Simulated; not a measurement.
**CHAl (singlet): correlated methods under varied settings at angle C2–Al1–H3 = 180.0°**

Aim: run CHAl (singlet) at one geometry under a spread of methods and options, and see what each costs and gives.

The runs use an electronic-structure code, Gaussian basis; the settings change from run to run.

13 further runs of the same task are left out: 3 for a known fault of the program, 7 that didn't finish, 3 set aside as unsound or not needed.

## Step 1: What is computed

The geometry derives from a PBE0/def2-TZVP stationary point (not a proven minimum). One angle is set to the value named; bond lengths are kept.

3 atoms, charge 0, spin multiplicity 1.

Atoms are counted from 1 here; the program's logs count them from 0.

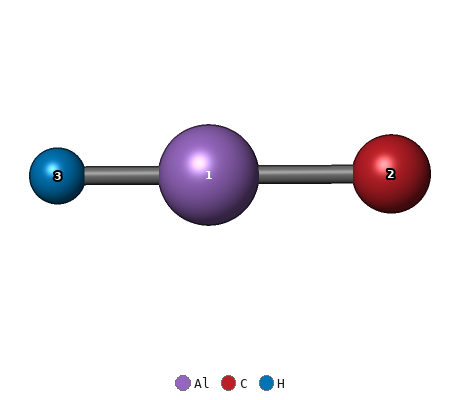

The structure; aluminium purple, carbon red, hydrogen blue; atoms are numbered from 1 in the order of the file.

## Step 2: CCSDT on RHF/STO-3G

in.yaml reads:

```yaml
crystal:
  periodic: [false, false, false]
  atoms:
    - {symbol: Al, position_ang: [0.000000, 0.000000, 0.110806]}
    - {symbol: C, position_ang: [0.000000, 0.000000, -1.812723]}
    - {symbol: H, position_ang: [0.000000, 0.000000, 1.701917]}
basis:
  gaussian: {orbitals: STO-3G, point_charges: [{charge: 1.00, position_ang: [2.958, 0.247, 0.308]}]}
magnetization: {spin_polarized: false}
correlation: {method: ccsdt, electrons: outside_noble_gas}
output: {forces: true}
```

Started as:

```bash
$ dft run in.yaml --threads 1 --pin off --events-out ev --progress --plain --max-ram 2393MiB
```

Output, shortened:

```text
Functional definition: HF
  name "HF"
  cite "Fock, Z. Phys. 61, 126 (1930) doi:10.1007/BF01340294"
  parent pbe
[...]
239 factors; integrals over basis functions are off by at most 2.6e-8 eV
[...]
mean field -7527.96657754 eV, -276.6476690855 hartree, gradient 2.5e-6 eV, S^2 0.000000; 7 other end points of the search recorded, 0 dependent functions left out; unrestricted orbitals would lower it
[...]
determinant -7527.96657754 eV, -276.6476690855 hartree, with singles and doubles -7531.40147434 eV, -276.7738992147 hartree
determinant -7527.64064282 eV, -276.6356912054 hartree, with singles and doubles -7530.99709961 eV, -276.7590387175 hartree
determinant -7527.96657754 eV, -276.6476690855 hartree, with singles and doubles -7531.40297090 eV, -276.7739542123 hartree
determinant -7527.64064282 eV, -276.6356912054 hartree, with singles and doubles -7530.99912199 eV, -276.7591130385 hartree
unrestricted determinant -7529.25958503 eV, -276.6951862344 hartree, S^2 1.0535
6 core orbitals not correlated: weight in the atoms' cores, before any rotation towards them, 0.999 or more for the frozen orbitals, at most 0.000 for the correlated occupied ones
reference -7527.96657754 eV, -276.6476690855 hartree; 4, 4 occupied and 5, 5 virtual orbitals, 239 factors
second order -2.35414567 eV of doubles, -0.00000000 eV of singles
cycle   1  -2.77721587 eV  change   -4.2e-1 eV  update   1.5e-1
[...]
cycle  38  -3.65441013 eV  change    5.1e-9 eV  update   1.3e-7
[...]
Total energy: -7531.62098766 eV, -276.7819661805 hartree
Atom 0 at     0.000000     0.000000     0.110806 Å, force    -0.097801    -0.008167     0.194233 eV/Å
Atom 1 at     0.000000     0.000000    -1.812723 Å, force     0.092900     0.007757     1.061612 eV/Å
Atom 2 at     0.000000     0.000000     1.701917 Å, force    -0.040162    -0.003354    -1.176834 eV/Å
Dipole moment:    -0.146245    -0.012212     0.263187 e Å
```

Run time: 0.75 s. Hardware: 1 thread of AMD EPYC 9R14, shared host.

From the report: correlation -3.6544 eV; T1 0.059; largest double amplitude 0.22.

## Step 3: MRCISD+Q(relaxed)(2,2)/STO-3G

in.yaml reads:

```yaml
crystal:
  periodic: [false, false, false]
  atoms:
    - {symbol: Al, position_ang: [0.000000, 0.000000, 0.110806]}
    - {symbol: C, position_ang: [0.000000, 0.000000, -1.812723]}
    - {symbol: H, position_ang: [0.000000, 0.000000, 1.701917]}
basis:
  gaussian: {orbitals: STO-3G}
correlation: {method: fic_mrcisd_q_relaxed, electrons: outside_noble_gas, active_space: {window: {electrons: 2, orbitals: 2}}}
```

Launched as before.

Output:

```text
Functional definition: HF
  name "HF"
  cite "Fock, Z. Phys. 61, 126 (1930) doi:10.1007/BF01340294"
  parent pbe
  exchange = exact_x
  correlation = 0
168 factors; integrals over basis functions are off by at most 2.6e-5 eV
mean field evaluation 1: about -7526.8354 eV, gradient 1.8e1 eV
mean field evaluation 2: about -7526.8392 eV, gradient 1.8e1 eV
mean field evaluation 4: about -7528.2845 eV, gradient 1.5e0 eV
mean field evaluation 8: about -7528.2955 eV, gradient 6.2e-4 eV
mean field evaluation 16: about -7528.2955 eV, gradient 8.8e-6 eV
mean field evaluation 32: about -7528.2317 eV, gradient 3.1e0 eV
mean field -7528.29549792 eV, -276.6597566867 hartree, gradient 2.8e-6 eV, S^2 0.000000; 5 other end points of the search recorded, 0 dependent functions left out; unrestricted orbitals would lower it
reference -7528.29549792 eV, -276.6597566867 hartree; 10, 10 occupied and 5, 5 virtual orbitals, 168 factors
state -7529.09188638 eV, -276.6890234228 hartree
contracted CI cycle   1: correlation 0.00000000 eV, 0.0000000000 hartree, residual 8.13e0 eV
contracted CI cycle   2: correlation -2.10331775 eV, -0.0772955017 hartree, residual 2.72e0 eV
contracted CI cycle   3: correlation -2.36246360 eV, -0.0868189360 hartree, residual 1.17e0 eV
contracted CI cycle   4: correlation -2.41947941 eV, -0.0889142285 hartree, residual 6.08e-1 eV
contracted CI cycle   5: correlation -2.43382880 eV, -0.0894415589 hartree, residual 2.99e-1 eV
contracted CI cycle   6: correlation -2.43796261 eV, -0.0895934734 hartree, residual 1.55e-1 eV
contracted CI cycle   7: correlation -2.43913873 eV, -0.0896366952 hartree, residual 1.00e-1 eV
contracted CI cycle   8: correlation -2.43968550 eV, -0.0896567885 hartree, residual 8.29e-2 eV
contracted CI cycle   9: correlation -2.44020375 eV, -0.0896758339 hartree, residual 8.20e-2 eV
contracted CI cycle  10: correlation -2.44054360 eV, -0.0896883231 hartree, residual 5.61e-2 eV
contracted CI cycle  11: correlation -2.44067036 eV, -0.0896929815 hartree, residual 3.07e-2 eV
contracted CI cycle  12: correlation -2.44071148 eV, -0.0896944925 hartree, residual 1.68e-2 eV
contracted CI cycle  13: correlation -2.44072673 eV, -0.0896950528 hartree, residual 1.07e-2 eV
contracted CI cycle  14: correlation -2.44073264 eV, -0.0896952701 hartree, residual 7.18e-3 eV
contracted CI cycle  15: correlation -2.44073480 eV, -0.0896953496 hartree, residual 3.99e-3 eV
contracted CI cycle  16: correlation -2.44073537 eV, -0.0896953705 hartree, residual 1.95e-3 eV
contracted CI cycle  17: correlation -2.44073550 eV, -0.0896953753 hartree, residual 1.00e-3 eV
state -7529.09188638 eV, -276.6890234228 hartree; corrected -7531.83827437 eV, -276.7899513196 hartree
state -7529.01262172 eV, -276.6861105003 hartree
contracted CI cycle   1: correlation 0.00000000 eV, 0.0000000000 hartree, residual 8.19e0 eV
contracted CI cycle   2: correlation -2.11042293 eV, -0.0775566123 hartree, residual 2.34e0 eV
contracted CI cycle   3: correlation -2.41675265 eV, -0.0888140216 hartree, residual 1.40e0 eV
contracted CI cycle   4: correlation -2.50224438 eV, -0.0919557848 hartree, residual 7.15e-1 eV
contracted CI cycle   5: correlation -2.52089097 eV, -0.0926410345 hartree, residual 2.86e-1 eV
contracted CI cycle   6: correlation -2.52403707 eV, -0.0927566515 hartree, residual 1.22e-1 eV
contracted CI cycle   7: correlation -2.52456230 eV, -0.0927759535 hartree, residual 3.52e-2 eV
contracted CI cycle   8: correlation -2.52460000 eV, -0.0927773387 hartree, residual 1.19e-2 eV
contracted CI cycle   9: correlation -2.52460499 eV, -0.0927775221 hartree, residual 2.96e-3 eV
contracted CI cycle  10: correlation -2.52460529 eV, -0.0927775332 hartree, residual 8.68e-4 eV
contracted CI cycle  11: correlation -2.52460532 eV, -0.0927775342 hartree, residual 3.20e-4 eV
contracted CI cycle   1: correlation 0.00000000 eV, 0.0000000000 hartree, residual 8.19e0 eV
contracted CI cycle   2: correlation -2.11042293 eV, -0.0775566123 hartree, residual 2.34e0 eV
contracted CI cycle   3: correlation -2.41675265 eV, -0.0888140216 hartree, residual 1.40e0 eV
contracted CI cycle   4: correlation -2.50224438 eV, -0.0919557848 hartree, residual 7.15e-1 eV
contracted CI cycle   5: correlation -2.52089097 eV, -0.0926410345 hartree, residual 2.86e-1 eV
contracted CI cycle   6: correlation -2.52403707 eV, -0.0927566515 hartree, residual 1.22e-1 eV
contracted CI cycle   7: correlation -2.52456230 eV, -0.0927759535 hartree, residual 3.52e-2 eV
contracted CI cycle   8: correlation -2.52460000 eV, -0.0927773387 hartree, residual 1.19e-2 eV
contracted CI cycle   9: correlation -2.52460499 eV, -0.0927775221 hartree, residual 2.96e-3 eV
contracted CI cycle  10: correlation -2.52460529 eV, -0.0927775332 hartree, residual 8.68e-4 eV
contracted CI cycle  11: correlation -2.52460532 eV, -0.0927775342 hartree, residual 3.20e-4 eV
state -7529.01262172 eV, -276.6861105003 hartree; corrected -7531.94594944 eV, -276.7939083055 hartree
state -7529.01262172 eV, -276.6861105003 hartree; corrected -7531.94594944 eV, -276.7939083055 hartree
the orbitals are reached from a further start. From the first start the search ends at -7529.09184568 eV, -276.6890219271 hartree
WARN: the results are in doubt because another end's mean lies 0.079 eV lower, and its corrected mean 0.108 eV higher
Total energy: -7531.94594944 eV, -276.7939083055 hartree
In doubt: another end's mean lies 0.079 eV lower, and its corrected mean 0.108 eV higher
```

It took 0.42 s on 1 thread of AMD EPYC 9R14, shared host.

From the report: 2 determinants; active occupations 1.00, 1.00. Mind the lines of doubt at the end of the log.

## Step 4: CCSD on RHF/aug-cc-pVDZ

in.yaml reads:

```yaml
crystal:
  periodic: [false, false, false]
  atoms:
    - {symbol: Al, position_ang: [0.000000, 0.000000, 0.110806]}
    - {symbol: C, position_ang: [0.000000, 0.000000, -1.812723]}
    - {symbol: H, position_ang: [0.000000, 0.000000, 1.701917]}
basis:
  gaussian: {orbitals: aug-cc-pVDZ, fitting: {mean_field: def2-universal-jkfit}}
magnetization: {spin_polarized: false}
correlation: {method: ccsd, electrons: outside_noble_gas, diis_vectors: 12}
output: {forces: true}
```

The command is unchanged.

Output, shortened:

```text
Functional definition: HF
  name "HF"
  cite "Fock, Z. Phys. 61, 126 (1930) doi:10.1007/BF01340294"
  parent pbe
[...]
221 factors; integrals over basis functions are off by at most 3.8e-1 eV
[...]
mean field -7622.43154432 eV, -280.1191925840 hartree, gradient 4.6e-7 eV, S^2 0.000000; 6 other end points of the search recorded, 0 dependent functions left out; unrestricted orbitals would lower it
determinant -7622.43154432 eV, -280.1191925840 hartree, with singles and doubles -7628.00452945 eV, -280.3239960099 hartree
determinant -7619.25597587 eV, -280.0024925960 hartree, with singles and doubles -7625.57861595 eV, -280.2348453335 hartree
unrestricted determinant -7623.59310217 eV, -280.1618790476 hartree, S^2 1.0133
6 core orbitals not correlated: weight in the atoms' cores, before any rotation towards them, 1.000 or more for the frozen orbitals, at most 0.000 for the correlated occupied ones
reference -7622.43154432 eV, -280.1191925840 hartree; 4, 4 occupied and 49, 49 virtual orbitals, 221 factors
second order -4.59626369 eV of doubles, -0.00000000 eV of singles
cycle   1  -5.53797009 eV  change   -1.1e-1 eV  update   2.4e-2
[...]
cycle  15  -5.55266040 eV  change    3.3e-7 eV  update   1.7e-6
[...]
Total energy: -7627.98420472 eV, -280.3232490899 hartree
Atom 0 at     0.000000     0.000000     0.110806 Å, force    -0.000000     0.000000     0.595218 eV/Å
Atom 1 at     0.000000     0.000000    -1.812723 Å, force     0.000000    -0.000000    -0.618721 eV/Å
Atom 2 at     0.000000     0.000000     1.701917 Å, force     0.000000    -0.000000     0.023503 eV/Å
Dipole moment:    -0.000000     0.000000     0.666395 e Å
```

It took 1.2 s on 1 thread of AMD EPYC 9R14, shared host.

From the report: correlation -5.5527 eV; T1 0.030; largest double amplitude 0.07.

## Step 5: CISD/cc-pVTZ

in.yaml reads:

```yaml
crystal:
  periodic: [false, false, false]
  atoms:
    - {symbol: Al, position_ang: [0.000000, 0.000000, 0.110806]}
    - {symbol: C, position_ang: [0.000000, 0.000000, -1.812723]}
    - {symbol: H, position_ang: [0.000000, 0.000000, 1.701917]}
basis:
  gaussian: {orbitals: cc-pVTZ}
correlation: {active_space: {ras: {orbitals: [4, 0, 68], electrons: 8, max_holes: 2, max_particles: 2}, fixed_orbitals: true}}
scf: {lower_state_search: full}
```

Launched as before.

Output:

```text
Functional definition: HF
  name "HF"
  cite "Fock, Z. Phys. 61, 126 (1930) doi:10.1007/BF01340294"
  parent pbe
  exchange = exact_x
  correlation = 0
474 factors; integrals over basis functions are off by at most 1.4e-3 eV
mean field evaluation 1: about -7621.8140 eV, gradient 1.5e1 eV
mean field evaluation 2: about -7621.8159 eV, gradient 1.5e1 eV
mean field evaluation 4: about -7622.7361 eV, gradient 2.3e0 eV
mean field evaluation 8: about -7622.7864 eV, gradient 1.7e-1 eV
mean field evaluation 16: about -7608.8650 eV, gradient 1.6e1 eV
mean field evaluation 32: about -7622.7872 eV, gradient 9.9e-7 eV
mean field evaluation 64: about -7617.3388 eV, gradient 1.0e1 eV
mean field -7622.78719125 eV, -280.1322623675 hartree, gradient 2.9e-6 eV, S^2 0.000000; 6 other end points of the search recorded, 0 dependent functions left out
reference -7622.78719125 eV, -280.1322623675 hartree; 10, 10 occupied and 68, 68 virtual orbitals, 474 factors
state -7628.48537794 eV, -280.3416668662 hartree
Total energy: -7628.48537794 eV, -280.3416668662 hartree
```

Run time: 2.3 s. Hardware: 1 thread of AMD EPYC 9R14, shared host.

From the report: 28,117 determinants.

[end of part 1 of 2]
